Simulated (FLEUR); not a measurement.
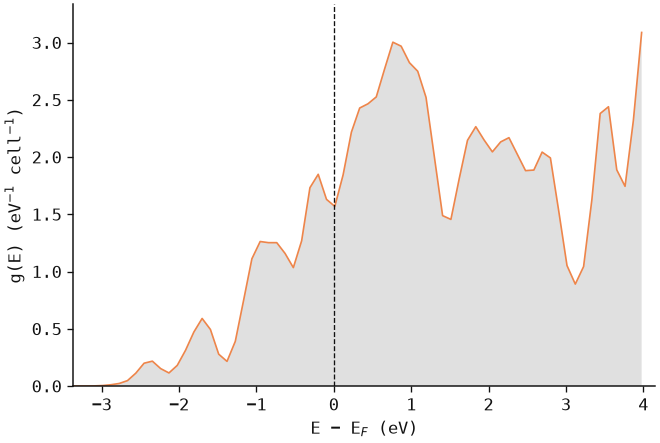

Density of states. Energies are counted from the Fermi level.

System: fcc Ba, space group Fm-3m (No. 225), 1 atom in the primitive cell.

```cif
data_structure
_symmetry_space_group_name_H-M 'Fm-3m'
_symmetry_Int_Tables_number 225
_cell_length_a 6.4653
_cell_length_b 6.4653
_cell_length_c 6.4653
_cell_angle_alpha 90.000
_cell_angle_beta 90.000
_cell_angle_gamma 90.000
_cell_volume 270.25
loop_
_atom_site_label
_atom_site_type_symbol
_atom_site_symmetry_multiplicity
_atom_site_Wyckoff_symbol
_atom_site_fract_x
_atom_site_fract_y
_atom_site_fract_z
_atom_site_occupancy
Ba1 Ba 4 a 0.00000 0.00000 0.00000 1
```

Computed with FLEUR MaX-R8.1 (patched build s14): LDA, all-electron, no spin polarisation, no spin-orbit coupling, 7×7×7 k mesh in the self-consistent step, Fermi-Dirac smearing of 0.02 eV.

What is the density of states at the Fermi level?

It is a metal. The density of states at the Fermi level is about 1.8 per eV and cell (mean within 0.25 eV).

The density of states comes from the program's own step for it, whose mesh and broadening can differ from those of the self-consistent step. Spin-orbit coupling is left out, which matters for Ba. This isn't the form of Ba at room conditions, which is bcc.

Cost: the FLEUR run behind this took 11 s on one thread of Intel Xeon Platinum 8488C (Sapphire Rapids). The command was `inpgen -f crystal.txt -profile fastHighL; fleur; fleur (dos)`. The host was shared with other jobs, which can slow a run.
